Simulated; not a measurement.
## YbClO: geometry relaxation (part 1 of 3)

The run: geometry relaxation of YbClO (R-3m, 6 atoms in the cell). Method and program: DFT PBE+D3(BJ), scalar-relativistic, plane waves, PAW, spin-polarised.

The structure derives from a Materials Project entry.

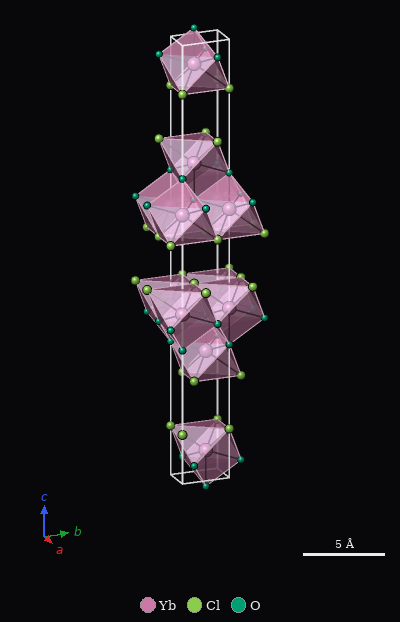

Figure 1. The structure as given in the input (polyhedral view of the cell 3 times as large as that of the calculation, set on its symmetry axes, seen slightly off an axis; polyhedra are completed across the faces of the cell).

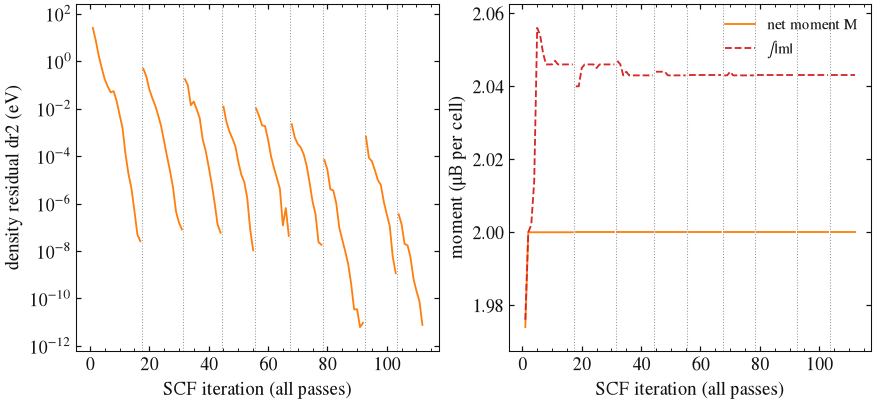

Figure 2. Convergence of the self-consistent field: density residual dr2 and magnetic moment against the SCF iteration. The dotted lines part the SCF passes of the relaxation: geometry steps, rejected trials and re-solves on a re-selected basis. The 9 passes take 9 to 17 iterations each, 112 in all. The net moment stays at 2.0 μB per cell.

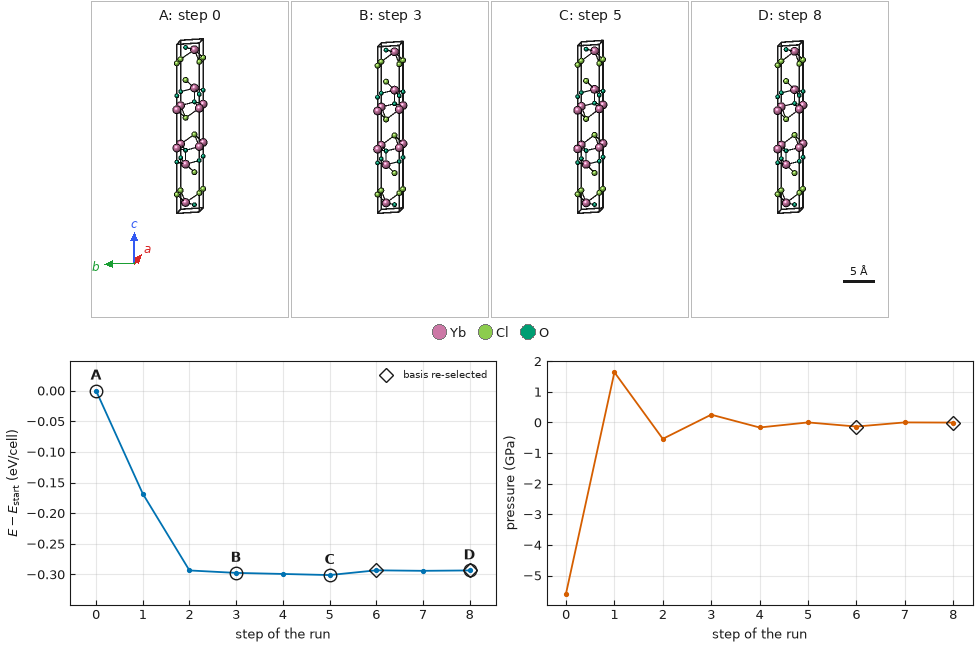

Figure 3. Frames of the relaxation (ball-and-stick view of the cell 3 times as large as that of the calculation, set on its symmetry axes, seen at an oblique angle) above the curves, on which the letters mark them (the first geometry is step 0 here and step 1 in the log).

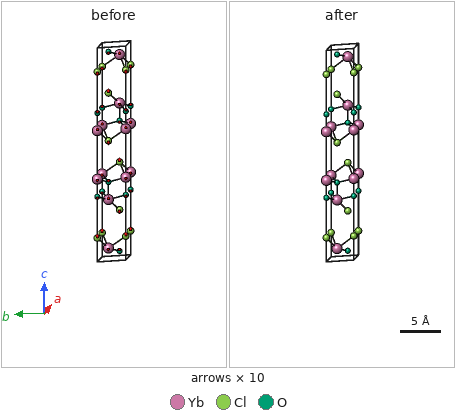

Figure 4. Before (left) and after (right) the relaxation, at one scale (ball-and-stick view of the cell 3 times as large as that of the calculation, set on its symmetry axes, seen at an oblique angle). The red arrows give the displacements (without the part carried along by the change of the cell), magnified 10 times. After 6 geometry steps the energy has fallen by 0.294 eV per cell of the calculation. The largest force component goes from 1.3 to 0.004 eV/Å. The pressure goes from −5.59 to 0.00 GPa. 1 further SCF at an unchanged geometry re-selected the plane-wave basis for the new cell. The largest moves relative to the cell, 0.061 Å, are those of Cl3 and Cl4. Largest moves by element: Cl 0.061 Å, O 0.043 Å, Yb 0.043 Å. Cell: a = b 3.886 → 3.741 Å (−3.7 %), c 27.726 → 27.412 Å (−1.1 %). Volume −8.3 %. Distances before and after: Yb1–O6 2.342 → 2.237 Å, Yb1–O5 2.284 → 2.258 Å, Yb1–Cl3 2.767 → 2.752 Å. Among the angles that change: Yb1–Cl3–Yb1 89.2° → 85.6°. The space group stays R-3m (No. 166). The energy change given includes the shifts at the re-selections in mid-walk, which come without any move. A last SCF at the same geometry on a re-selected plane-wave basis shifts the energy by +0.6 meV per cell of the calculation. (Atoms are counted from 1 in the order of the input.)

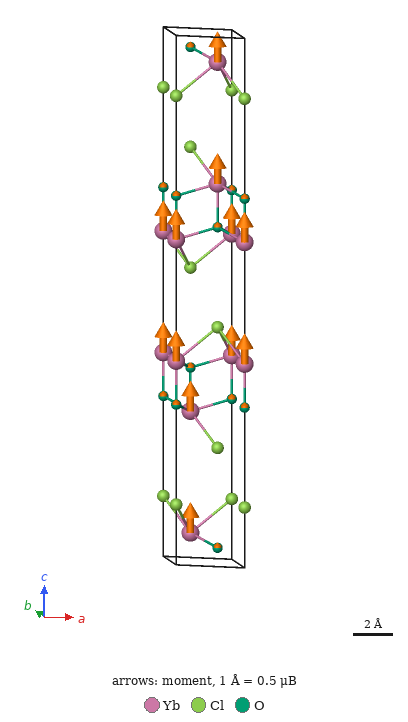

Figure 5. Magnetic moments of the sites as orange arrows (ball-and-stick view of the cell 3 times as large as that of the calculation, set on its symmetry axes, seen slightly off an axis); small moments hardly show. The run is collinear, so the axis drawn is arbitrary. Site moments: Yb1, Yb2 (0.79 μB); O5, O6 (0.14 μB); Cl3, Cl4 (0.05 μB). They are counted near the atoms and needn't add up to the moment of the cell. Atoms are counted from 1 in the order of the input.

The input that produced these results follows, with the program's output.

### The input
```yaml
crystal:
  lattice:
    - [1.9427879621, 1.1216691529, 9.2418421376]
    - [-1.9427879621, 1.1216691529, 9.2418421376]
    - [0.0, -2.2433383058, 9.2418421376]
  atoms:
    - { symbol: Yb, position: [0.386677, 0.386677, 0.386677], spin: 1.0 }
    - { symbol: Yb, position: [0.613323, 0.613323, 0.613323], spin: 1.0 }
    - { symbol: Cl, position: [0.111755, 0.111755, 0.111755] }
    - { symbol: Cl, position: [0.888245, 0.888245, 0.888245] }
    - { symbol: O, position: [0.304309, 0.304309, 0.304309] }
    - { symbol: O, position: [0.695691, 0.695691, 0.695691] }
basis:
  ecutwfc: 420
  ecutrho_ratio: 4
kpoints:
  mp_grid: { grid: [8, 8, 8] }
hamiltonian:
  xc: pbe
  dispersion: d3bj
scf:
  occupations: { method: gaussian, width: 0.05 }
output:
  forces: true
  stress: true
  eigenvalues: true
  populations: true
magnetization:
  spin_polarized: true
relax:
  f_tol: 0.01
  max_steps: 60
  cell: { stress_tol: 0.04 }
```

Launched with:
```bash
dft run input.yaml --threads 4 --pin off --max-ram 10240MiB --backend cpu --events-out ev --progress --plain --runs-dir out
```

### Log
```
Warning: where an SCF of this run starts from atoms to list the orders of its open shells, Yb (sites 0, 1, from 0) starts with 0.44 μB on its 4f shell and 0.44 μB on its 5d shell, in the place of the 1.00 μB that the deck gives it: its open shells can hold no more by Hund's first rule. To start from spheres of the given moment, type scf.initial_density.shell_occupations: []
basis.fft_grid_basis auto: the FFT boxes are laid along the combinations [[1, 0, -1], [0, 1, -1], [0, 0, 1]] of the cell's own vectors, 3.886, 3.886 and 9.510 Å long. The dense box has 27×27×64 points. Along the cell's own vectors, as sized, it would have 64×64×64, 5.62 times as many. Of the 12 symmetry operations that the crystal satisfies within crystal.symmetry.tolerance (time reversal apart; of a slab, those that keep its plane) the dense box along the cell's own vectors carries 12, and the one as laid loses 8 of those. basis.fft_grid_basis: typed keeps the cell's own vectors: state it where this run's energies or levels are differenced outside the engine with another run's, or held beside a run that keeps those vectors.
Yb: projections on atomic orbitals take those of the free atom [Kr 4d10] 4f14 5s2 5p6 5d0 6s2, of charge +0.00 (hamiltonian.pseudopotentials.projection_atoms); the dataset's partial waves leave at most 1.5e-4 of an orbital's norm unspanned inside its sphere
Engine: dft, x86_64-unknown-linux-gnu
Pseudopotentials: kind: paw
Pseudopotential: Yb, paw, valence charge 24, recommended cutoff 420 eV (normal), Yb.paw
Pseudopotential: Cl, paw, valence charge 7, recommended cutoff 420 eV (normal), Cl.paw
Pseudopotential: O, paw, valence charge 6, recommended cutoff 420 eV (normal), O.paw
Functional definition: PBE
  parameter kappa = 0.804
  parameter beta = 0.06672455060314922
  exchange = pbe_x(kappa = kappa, mu = beta*pi^2/3)
  correlation = pbe_c(beta = beta)
Crystal: 6 atoms, lattice volume = 120.837 Å³
Basis set: ecut = 420 eV, 2377 PW (Γ), FFT grids on a1−a3, a2−a3, a3, exchange–correlation on 54×54×128 points (8 copies of the dense FFT grid, shifted against one another)
Bands: 46, of which v1, the nominal top of the filled ones, is band 37 counted from 1 (36 counted from 0)
Symmetry: 12 space group operations
Space group: R-3m (ITA 166), of the structure as read, at distance tolerance 4.9e-5 Å
Magnetic group: BNS 166.97 (UNI 1327), of the structure as read, at distance tolerance 4.9e-5 Å
k-points: 65 of 512
Non-local potential: Yb, projectors of the file, l = 0: 3, l = 1: 2, l = 2: 2, l = 3: 3
Non-local potential: Cl, projectors of the file, l = 0: 2, l = 1: 2, l = 2: 2
Non-local potential: O, projectors of the file, l = 0: 2, l = 1: 2, l = 2: 1
PAW form: soft (Blöchl's): semilocal exchange-correlation on the pseudo side does not see the compensation charge
PAW one-centre angular grid: Yb, 590 points (default); XC on 64 Gauss nodes
PAW one-centre angular grid: Cl, 110 points (default); XC on 64 Gauss nodes
PAW one-centre angular grid: O, 110 points (default); XC on 64 Gauss nodes
Initial density: superposition of atomic densities (chi_scale 0.1, normalization cell)
Starting moments: Σ|m| = 2 μB on 2 of 6 sites
Initial wavefunctions: pseudopotential atomic-orbital guess
Functional: x = pbe(κ = 0.804, μ = 0.2195149727645171), c = pbe(β = 0.06672455060314922)
SCF iter   1: F=—  HF=-30899.316135 eV  |F-HF|=—  |Δ(HF+E_count)|=         —  Δρ=6.89e-2 (↑5.81e-2 ↓6.89e-2)  dr2=2.50e1  dr2_m=3.24e-1  M=1.974 μB ∫|m|=1.976 μB  β_m=0.30  ethr=3.10e-3  ⟨swp⟩=6.1  Hψ=24800  notcnv=0  defer=17
Mixer restart at iter 1: flushing history
preconditioner: auto → Kerker (q_TF=auto, 2.514 Å⁻¹)  [metal: Δε(μ)=0.002 eV  Ē_g=13.479 eV  σ=0.050 eV  W_gap=0.02  n_scr=36 (ndim 8)  ℏωp=28.3 eV  f_vac=0.106  D(μ)=19.70/eV (n_scr^D=326)]
spin=Collinear: Kerker preconditioning applied to the charge; magnetization (m = ρ↑ − ρ↓) channel mixes plain (no charge-response kernel on spin).
SCF iter   2: F=—  HF=-30896.257968 eV  |F-HF|=—  |Δ(HF+E_count)|=    3.06e0  Δρ=3.01e-2 (↑2.87e-2 ↓3.01e-2)  dr2=7.21e0  dr2_m=1.68e-1  M=2.000 μB ∫|m|=2.000 μB  β_m=0.41  ethr=3.10e-3  ⟨swp⟩=3.9  Hψ=12967  notcnv=0  defer=391
SCF iter   3: F=—  HF=-30895.488606 eV  |F-HF|=—  |Δ(HF+E_count)|=   7.69e-1  Δρ=2.41e-2 (↑1.32e-2 ↓2.41e-2)  dr2=1.63e0  dr2_m=1.04e-1  M=2.000 μB ∫|m|=2.002 μB  β_m=0.47  ethr=3.10e-3  ⟨swp⟩=3.5  Hψ=12367  notcnv=0  defer=374
SCF iter   4: F=—  HF=-30895.522597 eV  |F-HF|=—  |Δ(HF+E_count)|=   3.40e-2  Δρ=9.08e-3 (↑7.97e-3 ↓9.08e-3)  dr2=5.09e-1  dr2_m=1.82e-2  M=2.000 μB ∫|m|=2.014 μB  β_m=0.51  ethr=2.20e-3  ⟨swp⟩=3.6  Hψ=13590  notcnv=0  defer=374
SCF iter   5: F=—  HF=-30895.425215 eV  |F-HF|=—  |Δ(HF+E_count)|=   9.74e-2  Δρ=3.99e-3 (↑3.01e-3 ↓3.99e-3)  dr2=1.73e-1  dr2_m=1.21e-3  M=2.000 μB ∫|m|=2.056 μB  β_m=0.75  ethr=6.88e-4  ⟨swp⟩=3.8  Hψ=12122  notcnv=0  defer=357
SCF iter   6: F=—  HF=-30895.427303 eV  |F-HF|=—  |Δ(HF+E_count)|=         —  Δρ=2.83e-3 (↑1.67e-3 ↓2.83e-3)  dr2=8.55e-2  dr2_m=8.44e-4  M=2.000 μB ∫|m|=2.054 μB  β_m=0.75  ethr=2.34e-4  ⟨swp⟩=3.5  Hψ=11261  notcnv=0  defer=357
Mixer restart at iter 6: flushing history
SCF iter   7: F=—  HF=-30895.434410 eV  |F-HF|=—  |Δ(HF+E_count)|=   7.11e-3  Δρ=1.07e-3 (↑1.06e-3 ↓1.07e-3)  dr2=4.83e-2  dr2_m=1.30e-4  M=2.000 μB ∫|m|=2.049 μB  β_m=0.80  ethr=1.16e-4  ⟨swp⟩=2.3  Hψ=9814  notcnv=0  defer=348
SCF iter   8: F=—  HF=-30895.445610 eV  |F-HF|=—  |Δ(HF+E_count)|=   1.12e-2  Δρ=3.40e-3 (↑1.47e-3 ↓3.40e-3)  dr2=5.43e-2  dr2_m=1.35e-3  M=2.000 μB ∫|m|=2.046 μB  β_m=0.42  ethr=6.53e-5  ⟨swp⟩=2.6  Hψ=12354  notcnv=0  defer=348
SCF iter   9: F=—  HF=-30895.430892 eV  |F-HF|=—  |Δ(HF+E_count)|=   1.47e-2  Δρ=7.94e-4 (↑6.83e-4 ↓7.94e-4)  dr2=2.09e-2  dr2_m=1.78e-4  M=2.000 μB ∫|m|=2.046 μB  β_m=0.71  ethr=6.53e-5  ⟨swp⟩=3.1  Hψ=12798  notcnv=0  defer=343
SCF iter  10: F=—  HF=-30895.428333 eV  |F-HF|=—  |Δ(HF+E_count)|=   2.56e-3  Δρ=6.39e-4 (↑4.14e-4 ↓6.39e-4)  dr2=5.57e-3  dr2_m=2.88e-5  M=2.000 μB ∫|m|=2.046 μB  β_m=0.85  ethr=2.83e-5  ⟨swp⟩=2.2  Hψ=10361  notcnv=0  defer=343
SCF iter  11: F=—  HF=-30895.428030 eV  |F-HF|=—  |Δ(HF+E_count)|=   3.03e-4  Δρ=5.63e-4 (↑1.83e-4 ↓5.63e-4)  dr2=1.52e-3  dr2_m=9.32e-5  M=2.000 μB ∫|m|=2.047 μB  β_m=0.93  ethr=7.52e-6  ⟨swp⟩=2.1  Hψ=7662  notcnv=0  defer=343
SCF iter  12: F=—  HF=-30895.428045 eV  |F-HF|=—  |Δ(HF+E_count)|=   1.44e-5  Δρ=1.15e-4 (↑7.65e-5 ↓1.15e-4)  dr2=1.20e-4  dr2_m=2.07e-6  M=2.000 μB ∫|m|=2.046 μB  β_m=0.95  ethr=2.05e-6  ⟨swp⟩=2.0  Hψ=10478  notcnv=0  defer=343
SCF iter  13: F=—  HF=-30895.428053 eV  |F-HF|=—  |Δ(HF+E_count)|=   8.31e-6  Δρ=4.16e-5 (↑4.09e-5 ↓4.16e-5)  dr2=1.76e-5  dr2_m=1.11e-7  M=2.000 μB ∫|m|=2.046 μB  β_m=0.98  ethr=1.62e-7  ⟨swp⟩=2.0  Hψ=10457  notcnv=0  defer=341
SCF iter  14: F=—  HF=-30895.428455 eV  |F-HF|=—  |Δ(HF+E_count)|=   4.02e-4  Δρ=2.81e-5 (↑2.03e-5 ↓2.81e-5)  dr2=4.30e-6  dr2_m=6.59e-8  M=2.000 μB ∫|m|=2.046 μB  β_m=0.99  ethr=2.37e-8  ⟨swp⟩=2.0  Hψ=10599  notcnv=0  defer=341
SCF iter  15: F=—  HF=-30895.428460 eV  |F-HF|=—  |Δ(HF+E_count)|=   4.71e-6  Δρ=1.08e-5 (↑9.40e-6 ↓1.08e-5)  dr2=4.95e-7  dr2_m=2.83e-8  M=2.000 μB ∫|m|=2.046 μB  β_m=0.99  ethr=5.81e-9  ⟨swp⟩=2.0  Hψ=10015  notcnv=0  defer=341
SCF iter  16: F=—  HF=-30895.428460 eV  |F-HF|=—  |Δ(HF+E_count)|=   5.57e-7  Δρ=3.19e-6 (↑2.87e-6 ↓3.19e-6)  dr2=4.96e-8  dr2_m=1.17e-9  M=2.000 μB ∫|m|=2.046 μB  β_m=1.00  ethr=6.69e-10  ⟨swp⟩=2.1  Hψ=10761  notcnv=0  defer=341
SCF iter  17: F=-30895.428460 eV  HF=-30895.428460 eV  |F-HF|=8.15e-9  |Δ(HF+E_count)|=   3.53e-8  Δρ=3.54e-6 (↑1.13e-6 ↓3.54e-6)  dr2=2.56e-8  dr2_m=3.37e-9  M=2.000 μB ∫|m|=2.046 μB  ethr=6.71e-11  ⟨swp⟩=12.3  Hψ=34630  notcnv=0
SCF 1 converged in 17 iterations: F = -30895.428460 eV  dr2 = 2.56e-8
  greatest PAW one-centre occupation: 0.997 electrons in one spin orbital (limit 2), on the Yb atom at site 1 (counted from 0), in its partial waves of l = 0
relax step   1: F+E_penalty+E_count = -30895.42846025 eV  Δ(F+E_penalty+E_count) = +0.000e0 eV  max|allowed force component| = 1.290e0 eV/Å  Δτ_max = 0.0000 Å  P = -5.586 GPa  Ω = 120.837 Å³  (17 SCF iters, dr2 threshold 1.00e-7 eV, accepted)
Crystal: 6 atoms, lattice volume = 111.085 Å³
Basis set: ecut = 420 eV, 2179 PW (Γ), FFT grids on a1−a3, a2−a3, a3, exchange–correlation on 54×54×128 points (8 copies of the dense FFT grid, shifted against one another)
Initial density: handed on by an earlier stage of this run
Starting moments: Σ|m| = 2 μB on 2 of 6 sites; this step starts from the density that it was given
Initial wavefunctions: those handed on with the density
iter 1 solved again at ethr=6.46e-4 eV; its pass at ethr=3.10e-3 eV (dr2=4.78e-1 eV) is discarded
```

Cost: the PBE+D3(BJ) cell relaxation behind this (6 atoms in its input) took 2.8 min (wall time) on 4 threads of Intel Xeon Platinum 8175M (Skylake/Cascade Lake), with a peak memory of 0.91 GiB. The host was shared, so the time is rough. The program was a development build.
